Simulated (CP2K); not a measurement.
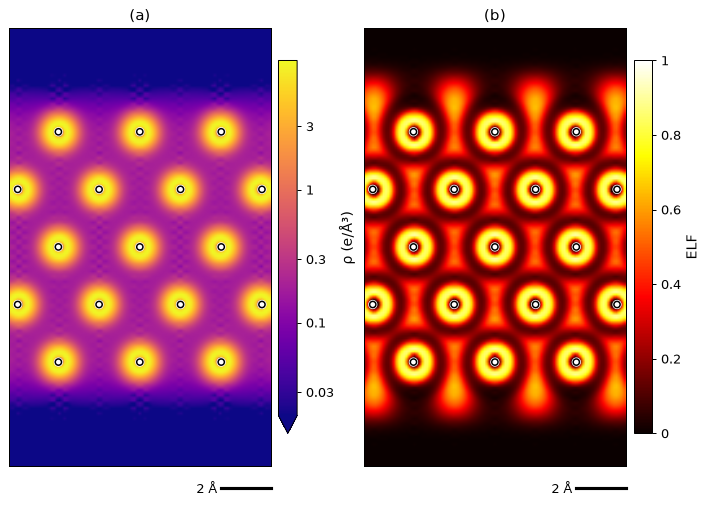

*Ti (slab). (a) valence charge density (pseudo); (b) ELF on the (11̄0) plane of the calculation cell, a cut from vacuum to vacuum. Circles mark the nuclei in the plane (Ti).*

Not relaxed (largest force 0.5 eV/Å).

These are results of Kohn-Sham DFT of a periodic cell, PBE, GTH-PBE with UZH-TZVP basis in CP2K, not measurements.

In a pseudopotential calculation such maps are meaningful between the atoms, not at the nuclei.

Input

```
&GLOBAL
  PROJECT ti_workfunction
  RUN_TYPE ENERGY_FORCE
  PRINT_LEVEL LOW
&END GLOBAL
&FORCE_EVAL
  METHOD QS
  &DFT
    BASIS_SET_FILE_NAME BASIS_MOLOPT_UZH
    POTENTIAL_FILE_NAME POTENTIAL_UZH
    &MGRID
      CUTOFF 450
      REL_CUTOFF 60
      NGRIDS 5
    &END MGRID
    &QS
      METHOD GPW
      EPS_DEFAULT 1.0E-10
    &END QS
    &KPOINTS
      SCHEME MONKHORST-PACK 10 10 1
      GAMMA_CENTERED T
      SYMMETRY T
      SYMMETRY_BACKEND SPGLIB
    &END KPOINTS
    &SCF
      SCF_GUESS ATOMIC
      EPS_SCF 1.0E-6
      MAX_SCF 100
      ADDED_MOS 31
      CHOLESKY OFF
      EPS_EIGVAL 1.0E-7
      &DIAGONALIZATION ON
        ALGORITHM STANDARD
      &END DIAGONALIZATION
      &MIXING ON
        METHOD BROYDEN_MIXING
        ALPHA 0.2
        BETA 1.5
        NBUFFER 8
      &END MIXING
      &SMEAR ON
        METHOD FERMI_DIRAC
        ELECTRONIC_TEMPERATURE [K] 580.226
      &END SMEAR
    &END SCF
    &XC
      &XC_FUNCTIONAL PBE
      &END XC_FUNCTIONAL
    &END XC
    &PRINT
      &KPOINTS ON
      &END KPOINTS
      &MULLIKEN ON
      &END MULLIKEN
      &MO ON
        ENERGIES T
        OCCUPATION_NUMBERS T
        &EACH
          QS_SCF 0
        &END EACH
        ADD_LAST NUMERIC
      &END MO
      &LOWDIN ON
      &END LOWDIN
      &HIRSHFELD ON
        SHAPE_FUNCTION DENSITY
      &END HIRSHFELD
      &E_DENSITY_CUBE ON
        STRIDE 1
      &END E_DENSITY_CUBE
      &V_HARTREE_CUBE ON
        STRIDE 1
      &END V_HARTREE_CUBE
      &ELF_CUBE ON
        STRIDE 1
      &END ELF_CUBE
    &END PRINT
  &END DFT
  &SUBSYS
    &CELL
      A 2.8422953752 0.0000000000 0.0000000000
      B -0.9474317917 2.6797417786 0.0000000000
      C 0.0000000000 0.0000000000 24.2828978234
      PERIODIC XYZ
    &END CELL
    &COORD
      SCALED
      Ti  0.5000000000 0.5000000000 0.3088593484
      Ti  0.0000000000 0.0000000000 0.4044296742
      Ti  0.5000000000 0.5000000000 0.5000000000
      Ti  0.0000000000 0.0000000000 0.5955703258
      Ti  0.5000000000 0.5000000000 0.6911406516
    &END COORD
    &KIND Ti
      BASIS_SET TZVP-MOLOPT-PBE-GTH-q12
      POTENTIAL GTH-PBE-q12
    &END KIND
    &PRINT
      &ATOMIC_COORDINATES ON
      &END ATOMIC_COORDINATES
      &CELL ON
      &END CELL
    &END PRINT
  &END SUBSYS
  &PRINT
    &FORCES ON
    &END FORCES
  &END PRINT
&END FORCE_EVAL
```

Launched as:

```sh
OMP_NUM_THREADS=1 mpirun -n 2 cp2k.psmp -i ti_workfunction.inp -o ti_workfunction.out
```

Q: What does the map show?

A:
- Atoms in the plane: Ti.
- Ti–Ti (2.84 Å): ρ is about 0.19 e/Å³ halfway; the ELF is about 0.20 at the midpoint; no localised pair shows between them.
- The density dies away to nearly zero in the vacuum.
- The features right at Ti lie inside the core regions, where the map follows smoothed inner orbitals and isn't to be read closely.

The CP2K run behind this took 2.5 min of wall time on 2 MPI ranks of Arm Neoverse V1. The host was shared, so the time is rough.
